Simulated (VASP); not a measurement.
# Where the states of Al₂Cu lie

Khatyrkite (Al₂Cu), tetragonal, space group I4/mcm (No. 140), a = 6.027 Å and c = 4.920 Å. Computed with PBE in VASP (9 × 9 × 9 k-points). The cell was relaxed with PBE. Zero is the Fermi level.

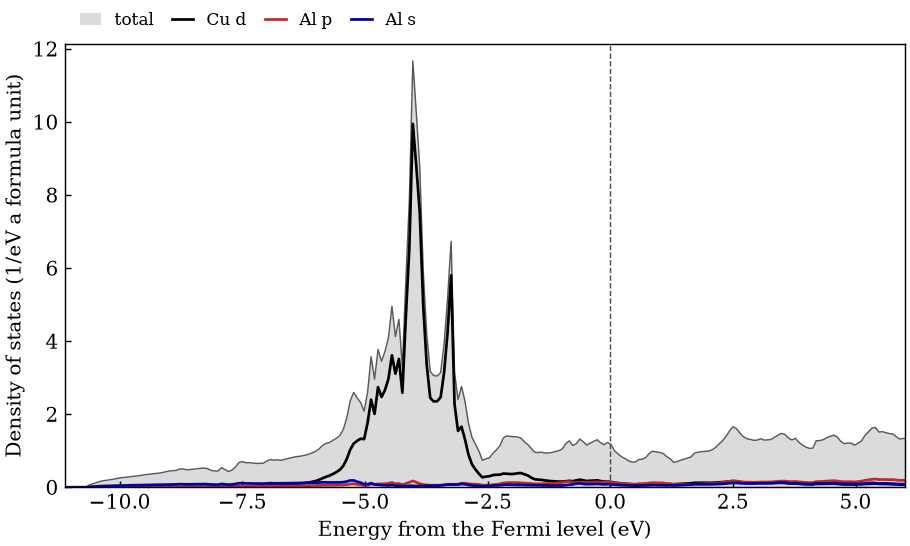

At the Fermi level there are 1.2 states per eV and formula unit. By $\gamma = \pi^2 k_B^2 N(E_F)/3$ this means an electronic heat capacity of 2.9 mJ/(mol K²) times the temperature, before electron–phonon coupling raises it. From about −10.6 eV up to zero the filled states follow one another without a break and hold 17 electrons a formula unit; taken together they are mostly Cu d (about 55 %). The curves by orbital and the shares of the total count only what lies inside spheres round the atoms; the rest lies between them.

The run (VASP, SCF and DOS, PBE, Al2Cu, 6 atoms, k-mesh 9×9×9, cutoff 400 eV) took 16 s on 4 MPI ranks of Intel Xeon 6975P-C (Granite Rapids), shared host.
